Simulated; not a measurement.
# Surface bands of MoSi₂(001)

A slab of MoSi₂ (space group I4/mmm) with (001) faces, 12 atomic planes thick (a = 3.200 Å in the plane). Left: states weighed by their share in the top layers of the slab and the vacuum above. Right: by their share in a slice in the middle. Computed with PBE (a plane-wave cutoff of 420 eV and 12 × 12 × 1 k-points). Zero is the Fermi level.

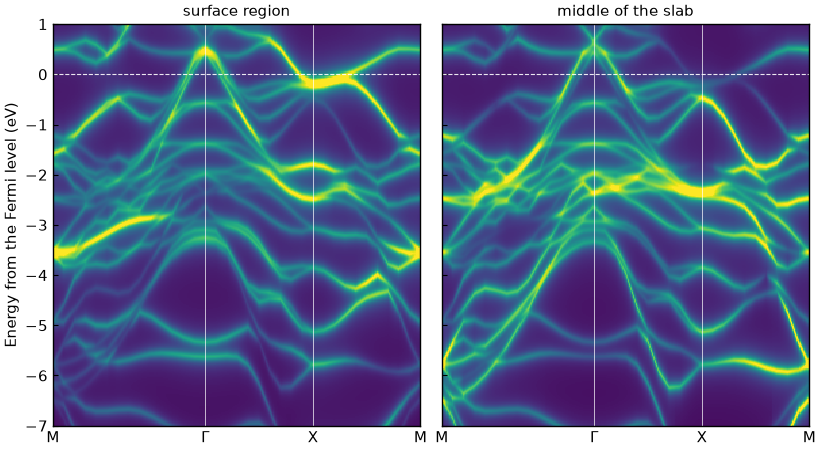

The most surface-bound level at the labelled points is the one at 0.50 eV at Γ, with 90 % of its weight in the two outer regions.

| point | energy (eV) | weight in the two outer regions (%) | weight in the middle region (%) |
| --- | --- | --- | --- |
| Γ | 0.50 | 90 | 2 |
| X | −1.79 | 86 | 0 |
| M | −3.53 | 87 | 2 |
| X | −2.49 | 84 | 1 |
| X | −0.17 | 84 | 2 |

A surface state looks like this in a slab calculation. For comparison, half of all levels shown have more than 32 % of their weight in the outer regions and more than 21 % in the middle one. In a film of 12 planes other surface states can reach the middle too and so miss this list.

Bulk bands come out as bundles of lines, one for each standing wave across the film, where a thick crystal would show a filled area. For this picture levels are drawn 140 meV wide (full width at half height), and joined by number between the computed points, so a crossing can look like a narrow gap; bright means much weight. Each panel has its own colour scale. Spin–orbit coupling is left out.

Measured cost: 47 s on 4 threads of Intel Xeon at 2.50GHz (Skylake/Cascade Lake), shared host (SCF, states at listed k-points and DOS, PBE, Si2Mo, 12 atoms, k-mesh 12×12×1, cutoff 420 eV).
